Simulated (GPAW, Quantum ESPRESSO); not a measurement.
# Cl K ELNES/XANES of LiCl (Fm-3m) from DFT

Do two independent programs agree on the Cl K edge of LiCl (Fm-3m)? The same cell and functional are run with XSpectra and with GPAW.

Method: core-hole supercells, plane-wave PAW PBE (first program; GPAW 26.7.0 follows as the second), in Quantum ESPRESSO 7.5.

An experiment to compare with: “Metal-Induced Gap States at Well Defined Alkali-Halide/Metal Interfaces” (2003, arxiv:cond-mat/0304006). Chlorine K-edge X-ray absorption was measured on epitaxial LiCl films of controlled thickness on Cu(001) and Ag(001) to find electronic states specific to the insulator/metal interface. Photoemission and Auger spectra were used to rule out interfacial chemical bonding, and the thickness dependence of the pre-peak gave the decay length of the gap states. It reports Cl K-edge features by Cl K-edge NEXAFS on bulk LiCl reference; the values are set beside the results at the end.

Report form: the programs' logs are mostly left out.

The database entry behind the starting cell differs from later determinations by our own check (0.1 to 0.3 % short, probably kX units), so it need not match the best structure at ambient conditions.

### Step 1. Set-up

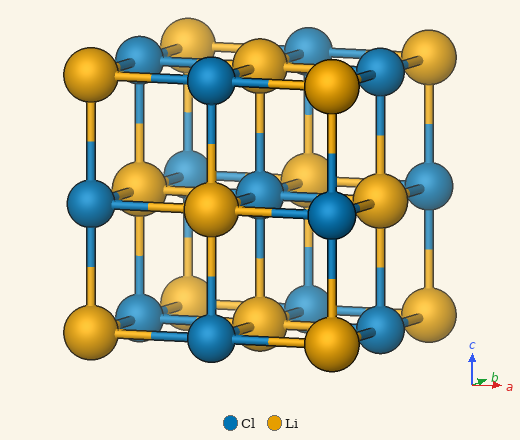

Start, viewed slightly off an axis; chlorine blue, lithium orange. This picture shows the conventional cell, with its axes. Some periodic images of atoms are drawn too.

### Step 2. Ground state of the crystal (Quantum ESPRESSO)

The ground state comes first: it tells whether the system has a gap, which decides how the excited electron is treated.

File scf.in:

```
&control
   calculation='scf', prefix='x', pseudo_dir='../pp', outdir='tmp', tprnfor=.true.
/
&system
   ibrav=0, nat=2, ntyp=2, nbnd=9
   ecutwfc=51, ecutrho=360
   occupations='smearing', smearing='mv', degauss=0.015
/
&electrons
   conv_thr=2.0e-08, electron_maxstep=120
   mixing_beta=0.5
/
ATOMIC_SPECIES
Cl3 1.0 Cl.pbe-nl-kjpaw.UPF
Li 1.0 Li.pbe-sl-kjpaw.UPF
CELL_PARAMETERS angstrom
  0.00000000 2.56477000 2.56477000
  2.56477000 0.00000000 2.56477000
  2.56477000 2.56477000 0.00000000
ATOMIC_POSITIONS crystal
Cl3  0.50000000 0.50000000 0.50000000
Li   0.00000000 0.00000000 0.00000000
K_POINTS automatic
9 9 9 0 0 0
```

File Cl.pbe-nl-kjpaw.ld1.in:

```
&input
   title='Cl', zed=17., rel=1, iswitch=3, dft='PBE',
   config='[Ne] 3s2 3p5 3d-1'
/
&inputp
   file_pseudopw='Cl.pbe-nl-kjpaw.UPF', author='',
   lpaw=.true.,
   pseudotype=3,
   lloc=2,
   which_augfun='PSQ',
   rmatch_augfun_nc=.true.,
   nlcc=.true.,
   new_core_ps=.true.,
   rcore=1.3,
   tm=.true.,
   lgipaw_reconstruction=.true., use_paw_as_gipaw=.true.
/
5
3S  1  0  2.00  0.00  1.20  1.30  0.0
3S  1  0  0.00  6.20  1.20  1.30  0.0
3P  2  1  5.00  0.00  1.30  1.60  0.0
3P  2  1  0.00  3.20  1.30  1.60  0.0
3D  3  2  0.00  1.50  1.10  1.10  0.0
```

File Li.pbe-sl-kjpaw.ld1.in:

```
&input
   title='Li', zed=3., rel=1, iswitch=3, dft='PBE',
   config='[He] 2s1 2p0'
/
&inputp
   file_pseudopw='Li.pbe-sl-kjpaw.UPF', author='',
   lpaw=.true.,
   pseudotype=3,
   lloc=-1,
   rcloc=1.0,
   which_augfun='PSQ',
   rmatch_augfun_nc=.true.,
   tm=.true.,
   lgipaw_reconstruction=.true., use_paw_as_gipaw=.true.
/
4
1S  1  0  2.00  0.00  0.80  1.55  0.0
2S  2  0  1.00  0.00  0.80  1.55  0.0
2P  2  1  0.00  0.00  0.85  2.00  0.0
2P  2  1  0.00  1.00  0.85  2.00  0.0
```

The run is started by

```bash
> OMP_NUM_THREADS=1 mpirun --oversubscribe --bind-to none -np 4 pw.x -nk 4 -in scf.in > scf.out
```

Run time: 2.4 s. Hardware: 4 MPI ranks of Intel Xeon 6975P-C (Granite Rapids), shared host; peak memory 0.07 GiB; 8.7 s of CPU time.

Absorbing atoms carry a label of their own (element plus a letter or digit), as the spectrum program needs them as separate species.

The mesh shows a gap of 6.33 eV, so the hole is first treated in a charged cell, without the excited electron.

### Step 3. Spectrum without a core hole, Cl atom 1 (Quantum ESPRESSO)

This cheap baseline ignores the attraction of the hole: it shows the absorber's empty states as they are in the ground state.

The absorber has 6 Li at 2.56 Å (octahedral, site symmetry m-3m).

File xspectra.in:

```
&input_xspectra
   calculation='xanes_dipole', edge='K'
   prefix='x', outdir='tmp', xiabs=1, xe0=4.808
   xonly_plot=.false., x_save_file='xanes.sav'
   xniter=3000, xcheck_conv=20, xerror=0.005
   xcoordcrys=.false., xepsilon(1)=1, xepsilon(2)=0, xepsilon(3)=0
/
&plot
   xnepoint=413, xemin=-10, xemax=45, terminator=.true., cut_occ_states=.true.
   xgamma=0.4
/
&pseudos
   filecore='../Cl.wfc'
/
&cut_occ
   cut_desmooth=0.1, cut_stepl=0.05, cut_stepu=0.05, cut_ierror=1e-5
/
8 8 8 0 0 0
```

The run is started by

```bash
> OMP_NUM_THREADS=1 mpirun --oversubscribe --bind-to none -np 4 xspectra.x -nk 4 -in xspectra.in > xspectra.out
```

Wall time 10 s (4 MPI ranks); peak memory 0.09 GiB; 39 s of CPU time.

The Cl K spectrum, Cl atom 1, no core hole (energy from the lowest empty level; intensity scaled to a mean of 1 over the first 20 eV; the points at xe0, where the cut of filled states can leave a spike, are interpolated):

```tsv
E (eV)	intensity
-2.0	0.05
-0.5	0.09
1.0	0.43
2.5	0.86
4.0	2.25
5.5	2.60
7.0	0.95
8.5	0.82
10.0	0.52
11.5	0.51
13.0	0.62
14.5	0.85
16.0	1.23
17.5	0.83
19.0	0.96
20.5	0.77
22.0	0.97
23.5	1.12
25.0	0.90
26.5	0.77
28.0	1.11
29.5	1.15
31.0	1.03
```

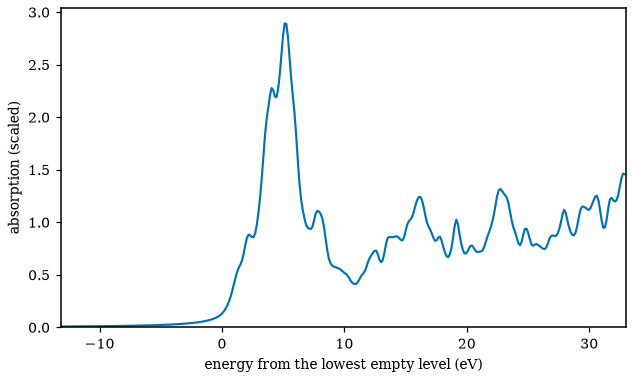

The Cl K edge, Cl atom 1, no core hole: main maxima at 4.1, 5.1 and 22.7 eV.

Main maxima below 24 eV (height): 4.1 eV (2.28), 5.1 eV (2.89), 7.8 eV (1.11), 16.2 eV (1.24), 19.1 eV (1.03) and 22.7 eV (1.32). A K edge sees empty p states on the absorber.

### Step 4. Another broadening

The final state's lifetime shortens with energy, so measured features broaden above the edge; the saved Lanczos coefficients are redrawn with a width that grows.

File xspectra_plot.in:

```
&input_xspectra
   calculation='xanes_dipole', edge='K'
   prefix='x', outdir='tmp', xiabs=1, xe0=4.808
   xonly_plot=.true., x_save_file='xanes.sav'
   xniter=3000, xcheck_conv=20, xerror=0.005
   xcoordcrys=.false., xepsilon(1)=1, xepsilon(2)=0, xepsilon(3)=0
/
&plot
   xnepoint=413, xemin=-10, xemax=45, terminator=.true., cut_occ_states=.true.
   gamma_mode='variable', gamma_energy(1)=4, gamma_energy(2)=25, gamma_value(1)=0.32, gamma_value(2)=2.5
/
&pseudos
   filecore='../Cl.wfc'
/
&cut_occ
   cut_desmooth=0.1, cut_stepl=0.05, cut_stepu=0.05, cut_ierror=1e-5
/
8 8 8 0 0 0
```

The run is started by

```bash
> OMP_NUM_THREADS=1 xspectra.x -in xspectra_plot.in > xspectra_plot.out
```

Run time: 3.8 s. Hardware: 1 MPI rank; peak memory 0.06 GiB.

With a Lorentzian half width 0.32 eV up to 4 eV, rising linearly to 2.5 eV at 25 eV (counted from xe0, 3.2 eV below the zero used here), the maxima are 5.1 eV (2.33) and 16.1 eV (0.93).

### Step 5. Supercell without a hole, the energy reference (Quantum ESPRESSO)

The photon energy needs a difference of total energies, so the cell and mesh of the coming hole run are first run without a hole.

File scf.in:

```
&control
   calculation='scf', prefix='x', pseudo_dir='../pp', outdir='tmp', tprnfor=.true.
/
&system
   ibrav=0, nat=12, ntyp=2, nbnd=34
   ecutwfc=51, ecutrho=360
   occupations='fixed'
/
&electrons
   conv_thr=1.2e-07, electron_maxstep=120
   mixing_beta=0.5
/
ATOMIC_SPECIES
Cl 1.0 Cl.pbe-nl-kjpaw.UPF
Li 1.0 Li.pbe-sl-kjpaw.UPF
CELL_PARAMETERS angstrom
  2.56477000 5.12954000 2.56477000
  5.12954000 -2.56477000 -2.56477000
  -2.56477000 5.12954000 -2.56477000
ATOMIC_POSITIONS crystal
Cl   0.75000000 0.00000000 0.75000000
Cl   0.25000000 0.33333333 0.91666667
Cl   0.75000000 0.66666667 0.08333333
Cl   0.75000000 0.33333333 0.41666667
Cl   0.25000000 0.66666667 0.58333333
Cl   0.25000000 0.00000000 0.25000000
Li   0.00000000 0.00000000 0.00000000
Li   0.50000000 0.33333333 0.16666667
Li   0.00000000 0.66666667 0.33333333
Li   0.00000000 0.33333333 0.66666667
Li   0.50000000 0.66666667 0.83333333
Li   0.50000000 0.00000000 0.50000000
K_POINTS automatic
3 4 4 0 0 0
```

The run is started by

```bash
> OMP_NUM_THREADS=1 mpirun --oversubscribe --bind-to none -np 4 pw.x -nk 4 -in scf.in > scf.out
```

Run time: 17 s. Hardware: 4 MPI ranks; peak memory 0.2 GiB; 66 s of CPU time.

Reference energy: -76598.334 eV with the cores included.

### Step 6. The atom with a core hole (Quantum ESPRESSO)

The final state has one core electron fewer, so a PAW data set is made for an atom with that hole.

File Cl.pbe-nl-kjpaw-1sch.ld1.in:

```
&input
   title='Cl', zed=17., rel=1, iswitch=3, dft='PBE',
   config='1s1 2s2 2p6 3s2 3p6 3d-1'
/
&inputp
   file_pseudopw='Cl.pbe-nl-kjpaw-1sch.UPF', author='',
   lpaw=.true.,
   pseudotype=3,
   lloc=2,
   which_augfun='PSQ',
   rmatch_augfun_nc=.true.,
   nlcc=.true.,
   new_core_ps=.true.,
   rcore=1.3,
   tm=.true.,
   zval=8,
   lgipaw_reconstruction=.true., use_paw_as_gipaw=.true.
/
5
3S  1  0  2.00  0.00  1.20  1.30  0.0
3S  1  0  0.00  6.20  1.20  1.30  0.0
3P  2  1  6.00  0.00  1.30  1.60  0.0
3P  2  1  0.00  3.20  1.30  1.60  0.0
3D  3  2  0.00  1.50  1.10  1.10  0.0
```

The run is started by

```bash
> ld1.x < Cl.pbe-nl-kjpaw-1sch.ld1.in > Cl.pbe-nl-kjpaw-1sch.ld1.out
```

Elapsed: 0.8 s, on 1 MPI rank; peak memory 0.12 GiB.

Removing the core electron and adding it to the valence shell costs the free atom 2830.3 eV.

### Step 7. Supercell with FCH, Cl atom 1 (Quantum ESPRESSO)

The holes are 6.3 Å apart. The excited electron is left out and a uniform background balances the charge.

scf.in, as its differences from that of step 5:

```diff
@@ -4,5 +4,6 @@
 &system
-   ibrav=0, nat=12, ntyp=2, nbnd=34
+   ibrav=0, nat=12, ntyp=3, nbnd=34
    ecutwfc=51, ecutrho=360
    occupations='fixed'
+   tot_charge=1
 /
@@ -13,2 +14,3 @@
 ATOMIC_SPECIES
+Cl0 1.0 Cl.pbe-nl-kjpaw-1sch.UPF
 Cl 1.0 Cl.pbe-nl-kjpaw.UPF
@@ -20,3 +22,3 @@
 ATOMIC_POSITIONS crystal
-Cl   0.75000000 0.00000000 0.75000000
+Cl0  0.75000000 0.00000000 0.75000000
 Cl   0.25000000 0.33333333 0.91666667
```

The run is started by

```bash
> OMP_NUM_THREADS=1 mpirun --oversubscribe --bind-to none -np 4 pw.x -nk 4 -in scf.in > scf.out
```

It took 21 s on 4 MPI ranks; peak memory 0.2 GiB.

Energy with the hole: -73767.245 eV, cores included.

### Step 8. Spectrum with FCH, Cl atom 1 (Quantum ESPRESSO)

The Lanczos recursion gives the spectrum without computing empty bands; each polarisation needs a run of its own on the full k mesh. xe0 is set between filled and empty states, and states below it are cut. The file of filecore holds the core orbital, taken from the hole-free data set.

xspectra.in, as its differences from that of step 3:

```diff
@@ -2,3 +2,3 @@
    calculation='xanes_dipole', edge='K'
-   prefix='x', outdir='tmp', xiabs=1, xe0=4.808
+   prefix='x', outdir='tmp', xiabs=1, xe0=4.7982
    xonly_plot=.false., x_save_file='xanes.sav'
@@ -17,2 +17,2 @@
 /
-8 8 8 0 0 0
+4 5 5 0 0 0
```

xspectra_1.in, as its differences from xspectra.in of step 8:

```diff
@@ -5,3 +5,3 @@
    xniter=3000, xcheck_conv=20, xerror=0.005
-   xcoordcrys=.false., xepsilon(1)=1, xepsilon(2)=0, xepsilon(3)=0
+   xcoordcrys=.false., xepsilon(1)=0, xepsilon(2)=1, xepsilon(3)=0
 /
```

The run is started by

```bash
> OMP_NUM_THREADS=1 mpirun --oversubscribe --bind-to none -np 4 xspectra.x -nk 4 -in xspectra.in > xspectra.out
```

Run time: 99 s. Hardware: 4 MPI ranks; peak memory 0.15 GiB.

The Cl K spectrum, Cl atom 1, full core hole (charged cell) (energy from the lowest empty level; intensity scaled to a mean of 1 over the first 20 eV; the points at xe0, where the cut of filled states can leave a spike, are interpolated):

```tsv
E (eV)	intensity
-2.0	0.05
-0.5	0.10
1.0	0.39
2.5	1.47
4.0	2.88
5.5	1.59
7.0	0.62
8.5	0.66
10.0	0.45
11.5	0.42
13.0	0.78
14.5	0.92
16.0	1.24
17.5	1.00
19.0	0.87
20.5	0.85
22.0	1.18
23.5	1.36
25.0	0.86
26.5	0.96
28.0	1.20
29.5	1.20
31.0	1.25
```

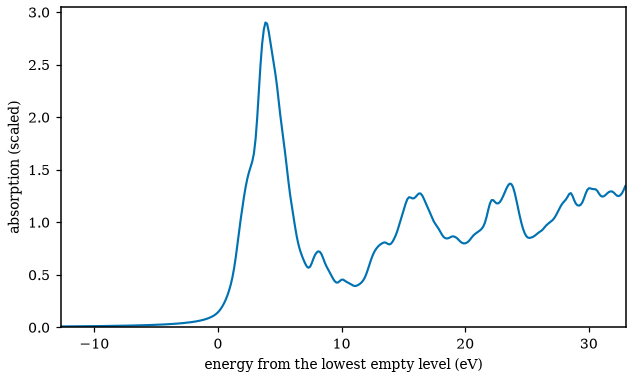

The Cl K edge, Cl atom 1, full core hole (charged cell): main maxima at 3.8, 16.3 and 23.6 eV.

Main maxima below 24 eV (height): 3.8 eV (2.90), 8.1 eV (0.72), 16.3 eV (1.28) and 23.6 eV (1.37). 

The hole costs E(hole) − E(ground) = 2831.09 eV, and the lowest empty level of the hole cell lies at 7.51 eV, which puts the zero at 2838.60 eV. One term is added: -17.92 eV, since the hole is spin-paired here and a spin-polarised one costs that much less in the free atom (computed apart). The photon energy is then 2820.68 eV. The functional and the charged cell's background leave an error of a few eV in such absolute values.

### Step 9. Another broadening

xspectra_plot.in, as its differences from that of step 4:

```diff
@@ -2,3 +2,3 @@
    calculation='xanes_dipole', edge='K'
-   prefix='x', outdir='tmp', xiabs=1, xe0=4.808
+   prefix='x', outdir='tmp', xiabs=1, xe0=4.7982
    xonly_plot=.true., x_save_file='xanes.sav'
@@ -17,2 +17,2 @@
 /
-8 8 8 0 0 0
+4 5 5 0 0 0
```

The run is started by

```bash
> OMP_NUM_THREADS=1 xspectra.x -in xspectra_plot.in > xspectra_plot.out
```

Wall time 3.1 s (1 MPI rank); peak memory 0.05 GiB.

With a Lorentzian half width 0.32 eV up to 4 eV, rising linearly to 2.5 eV at 25 eV (counted from xe0, 2.7 eV below the zero used here), the maxima are 3.8 eV (2.59) and 16.1 eV (1.01).

### Step 10. Supercell with XCH, Cl atom 1 (Quantum ESPRESSO)

The holes are 6.3 Å apart. The excited electron is kept in the cell, where it fills the lowest empty states and screens the hole.

Changed against the first core-hole run: core hole to XCH.

scf.in, as its differences from that of step 7:

```diff
@@ -4,6 +4,5 @@
 &system
-   ibrav=0, nat=12, ntyp=3, nbnd=34
+   ibrav=0, nat=12, ntyp=3, nbnd=38
    ecutwfc=51, ecutrho=360
-   occupations='fixed'
-   tot_charge=1
+   occupations='smearing', smearing='gaussian', degauss=0.003
 /
```

The run is started by

```bash
> OMP_NUM_THREADS=1 mpirun --oversubscribe --bind-to none -np 4 pw.x -nk 4 -in scf.in > scf.out
```

It took 21 s on 4 MPI ranks; peak memory 0.21 GiB; 81 s of CPU time.

Energy with the hole: -73759.058 eV, cores included.

### Step 11. Excitation energy, Cl atom 1 (Quantum ESPRESSO)

With the excited electron kept in the cell the system stays neutral, and the energy difference is an excitation energy by itself. In a small cell that electron takes up a good share of the lowest empty band, or all of one, which shifts the value from the true onset.

The total-energy difference is 2839.28 eV. With the free-atom term of -17.92 eV for this edge, the photon energy is 2821.36 eV.

### Step 12. Ground state of the crystal (GPAW)

The second program starts from its own ground state, on the same cell and functional.

File scf.py:

```python
import numpy as np
from ase import Atoms
from ase.parallel import parprint, paropen
from gpaw import GPAW, PW, FermiDirac, Mixer, MixerDif, setup_paths
from gpaw.test import gen
setup_paths.insert(0, '.')
gen('Cl', name='nch1s', xcname='PBE', corehole=(1, 0, 0), write_xml=True)
from gpaw.mpi import world
world.barrier()

atoms = Atoms('ClLi',
    cell=[[0, 2.56477, 2.56477],
     [2.56477, 0, 2.56477],
     [2.56477, 2.56477, 0]],
    scaled_positions=[[0.5, 0.5, 0.5],
     [0, 0, 0]],
    pbc=True)
atoms.calc = calc = GPAW(legacy_gpaw=True, mode=PW(500, force_complex_dtype=True), xc='PBE', setups={0: 'nch1s'},
    kpts={'size': (8, 8, 8), 'gamma': True}, occupations=FermiDirac(0.05),
    charge=0, mixer=Mixer(0.1, 5, 50), maxiter=150,
    convergence={'density': 0.0001, 'eigenstates': 1e-6}, txt='scf.txt')
energy = atoms.get_potential_energy() + calc.get_reference_energy()
ef = calc.get_fermi_level()
out = dict(energy=energy, fermi=ef, forces=atoms.get_forces().tolist())
parprint(f'all-electron energy {energy:.4f} eV, Fermi level {ef:.4f} eV')
ev = np.array([[calc.get_eigenvalues(k, s) for k in range(len(calc.get_ibz_k_points()))] for s in range(calc.get_number_of_spins())])
out['homo'], out['lumo'], out['counts'] = ev[ev < ef].max(), ev[ev > ef].min(), sorted(set((ev < ef).sum((0, 2)).tolist()))
out['filled'] = (ev[:, 0] < ef).sum(1).tolist()
import json
with paropen('out.json', 'w') as f:
    json.dump(out, f)
```

The run is started by

```bash
> OMP_NUM_THREADS=1 mpirun -n 4 gpaw python scf.py
```

The mesh shows a gap of 6.32 eV, so the hole is first treated in a charged cell, without the excited electron.

### Step 13. Spectrum without a core hole, Cl atom 1 (GPAW)

Without a hole the spectrum is the empty density of states of the right symmetry on the absorber, weighted by matrix elements. It needs only the small cell and serves as the baseline. The data set with a hole of occupation 0 only carries the core orbital.

File xas.py:

```python
import numpy as np
from ase import Atoms
from ase.parallel import parprint, paropen
from gpaw import GPAW, PW, FermiDirac, Mixer, MixerDif, setup_paths
from gpaw.test import gen
setup_paths.insert(0, '.')
gen('Cl', name='nch1s', xcname='PBE', corehole=(1, 0, 0), write_xml=True)
from gpaw.mpi import world
world.barrier()

atoms = Atoms('ClLi',
    cell=[[0, 2.56477, 2.56477],
     [2.56477, 0, 2.56477],
     [2.56477, 2.56477, 0]],
    scaled_positions=[[0.5, 0.5, 0.5],
     [0, 0, 0]],
    pbc=True)
atoms.calc = calc = GPAW(legacy_gpaw=True, mode=PW(500, force_complex_dtype=True), xc='PBE', setups={0: 'nch1s'},
    kpts={'size': (8, 8, 8), 'gamma': True}, occupations=FermiDirac(0.02),
    charge=0, mixer=Mixer(0.1, 5, 50), maxiter=150,
    convergence={'density': 0.0001, 'eigenstates': 1e-6}, txt='scf.txt')
energy = atoms.get_potential_energy() + calc.get_reference_energy()
ef = calc.get_fermi_level()
out = dict(energy=energy, fermi=ef, forces=atoms.get_forces().tolist())
parprint(f'all-electron energy {energy:.4f} eV, Fermi level {ef:.4f} eV')
ev = np.array([[calc.get_eigenvalues(k, s) for k in range(len(calc.get_ibz_k_points()))] for s in range(calc.get_number_of_spins())])
out['homo'], out['lumo'], out['counts'] = ev[ev < ef].max(), ev[ev > ef].min(), sorted(set((ev < ef).sum((0, 2)).tolist()))
out['filled'] = (ev[:, 0] < ef).sum(1).tolist()

from ase.units import Ha
from gpaw.xas import dipole_matrix_elements
nb = int(calc.get_number_of_electrons() / 2) + 23
top = nb
nscf = calc.fixed_density(kpts={'size': (7, 7, 7), 'gamma': True},
    convergence={'eigenstates': 1.0}, txt='nscf.txt')
nscf.diagonalize_full_hamiltonian(nbands=nb)
cell = atoms.cell.array
ops = [cell.T @ U.T @ np.linalg.inv(cell.T) for U in nscf.wfs.kd.symmetry.op_scc]
filled = [4]  # bands filled in the ground state, by spin
E = np.arange(-25, 34, 0.1)
fwhm = np.interp(E, [4, 25], [0.9, 3.5])
Y, X, zero, highest = 0, 0, 1e9, 1e9
for spin in range(nscf.get_number_of_spins()):
    wfs = nscf.wfs
    mine = wfs.bd.get_slice()  # this rank's bands
    A = dipole_matrix_elements(wfs.setups[0])
    eps = np.zeros((wfs.kd.nibzkpts, nb))
    d = np.zeros((3, A.shape[1], wfs.kd.nibzkpts, nb), complex)
    for kpt in wfs.kpt_u:
        if kpt.s == spin and 0 in kpt.P_ani:
            eps[kpt.k, mine] = kpt.eps_n * Ha
            d[:, :, kpt.k, mine] = (kpt.weight * wfs.nspins / 2) ** 0.5 * np.inner(A, kpt.P_ani[0])
    world.sum(eps)
    world.sum(d)
    T = np.einsum('amkn,bmkn->abkn', d, d.conj()).real
    T = sum(np.einsum('ai,ijkn,bj->abkn', R, T, R) for R in ops) / len(ops)
    empty = np.ones_like(eps, bool) & (np.arange(nb) >= filled[spin])
    zero, highest = min(zero, eps[empty].min()), min(highest, eps[:, top - 1].min())
    lines = [(eps, T, empty)] if spin == 0 else lines + [(eps, T, empty)]
for eps, T, empty in lines:
    f = np.einsum('aakn->akn', T).reshape(3, -1)
    x = eps.ravel() - zero
    w = np.interp(x, E, fwhm) / 2.35482
    g = np.exp(-0.5 * ((E[:, None] - x) / w) ** 2) / (w * (2 * np.pi) ** 0.5)
    Y = Y + (f * empty.ravel()) @ g.T
    X = X + (f * ~empty.ravel()) @ g.T
out.update(E=E.round(2).tolist(), xas=Y.tolist(), xes=X.tolist(), zero=zero, valid=highest - zero, nk=len(eps), nb=nb)
for i in range(0, len(E), 10):
    parprint(f'{E[i]:7.2f}', *(f'{v:10.3e}' for v in Y[:, i]))
import json
with paropen('out.json', 'w') as f:
    json.dump(out, f)
```

The run is started by

```bash
> OMP_NUM_THREADS=1 mpirun -n 4 gpaw python xas.py
```

The Cl K spectrum, Cl atom 1, no core hole (energy from the lowest empty level; intensity scaled to a mean of 1 over the first 20 eV):

```tsv
E (eV)	intensity
-2.0	0.00
-0.5	0.00
1.0	0.37
2.5	0.96
4.0	2.57
5.5	2.45
7.0	0.83
8.5	0.86
10.0	0.39
11.5	0.50
13.0	0.73
14.5	0.91
16.0	0.97
17.5	0.88
19.0	0.73
20.5	0.75
22.0	0.94
23.5	0.97
25.0	0.81
26.5	0.80
28.0	0.92
29.5	1.07
31.0	1.12
```

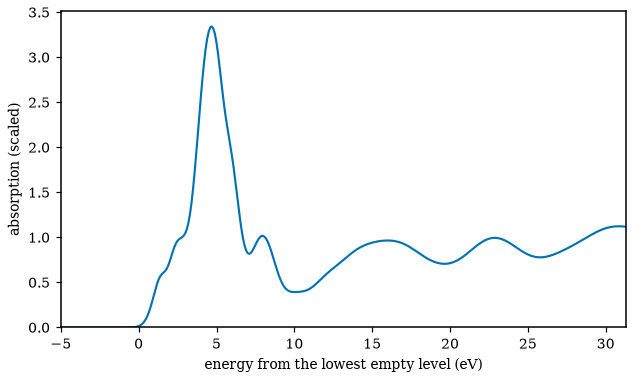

The Cl K edge, Cl atom 1, no core hole: main maxima at 4.7, 8.0 and 22.9 eV.

Main maxima below 24 eV (height): 4.7 eV (3.34), 8.0 eV (1.02), 16.0 eV (0.97) and 22.9 eV (0.99). 

The same matrix elements for filled bands give the Cl K emission of Cl atom 1 (ground-state approximation; energy from the lowest empty level, largest value 1):

```tsv
E (eV)	emission
-24.0	0.00
-22.5	0.00
-21.0	0.00
-19.5	0.00
-18.0	0.00
-16.5	0.00
-15.0	0.00
-13.5	0.00
-12.0	0.00
-10.5	0.00
-9.0	0.35
-7.5	0.74
-6.0	0.18
-4.5	0.00
-3.0	0.00
-1.5	0.00
0.0	0.00
1.5	0.00
3.0	0.00
```

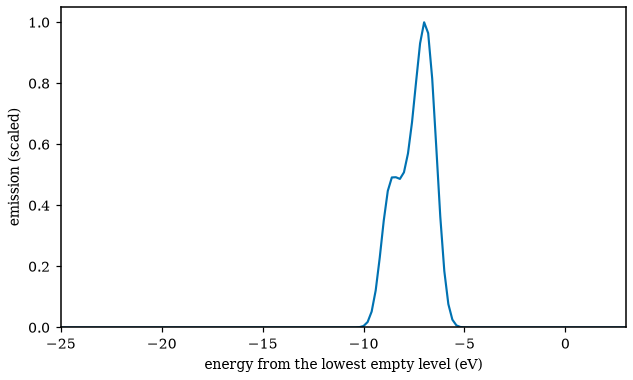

X-ray emission from the filled bands.

Emission maxima: -7.0 eV (1.00).

[end of part 1 of 2]

[Logs are printed without paths, hosts, clocks, repeated set-up lines and the standing remarks that a program may print on its own settings, such as how far it seeks lower states.]

[Hosts, paths, dates, database ids (printed as entryN), source tags and the programs' standing remarks are cut or masked in the printed files.]

[Lists of maxima count a maximum above −3 eV only where it reaches 4 % of the highest in the window and stands out from its surroundings by 2 % of it (1.5 % where it reaches 55 %); shoulders and weaker maxima are passed over, and of the rest the first, up to two pre-edge ones and the few strongest are named.]
